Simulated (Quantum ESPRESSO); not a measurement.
# SrFe₂As₂ seen along its three axes

SrFe₂As₂ in the tetragonal space group I4/mmm, with a = 4.029 Å and c = 12.885 Å. Cell and atoms were relaxed with PBEsol+U in Quantum ESPRESSO.

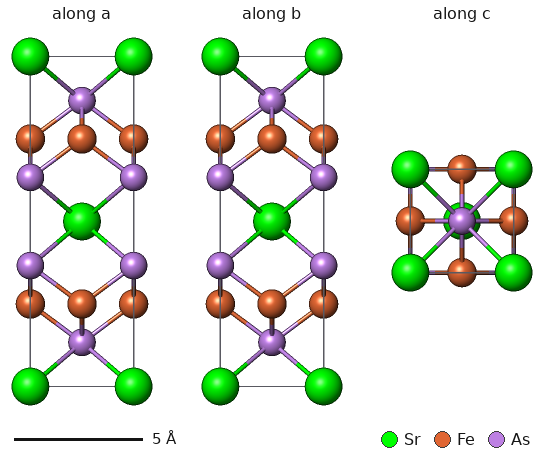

Down c the outline of the cell is a square, 4.03 Å on a side. The other two views show the cell's height c = 12.89 Å.

Atoms that lie behind one another merge in such a view: the 27 balls drawn show at 17 places down a, 17 places down b and 9 places down c.

Cost of the run (Quantum ESPRESSO's pw.x, cell relaxation, PBEsol+U, spin-polarised, SrFe2As2, 5 atoms, k-mesh 6×6×6, cutoff 612.3 eV): 19 min of wall time on 4 MPI ranks of Intel Xeon Platinum 8488C (Sapphire Rapids), shared host.

[This study's Quantum ESPRESSO runs used version 7.5.]
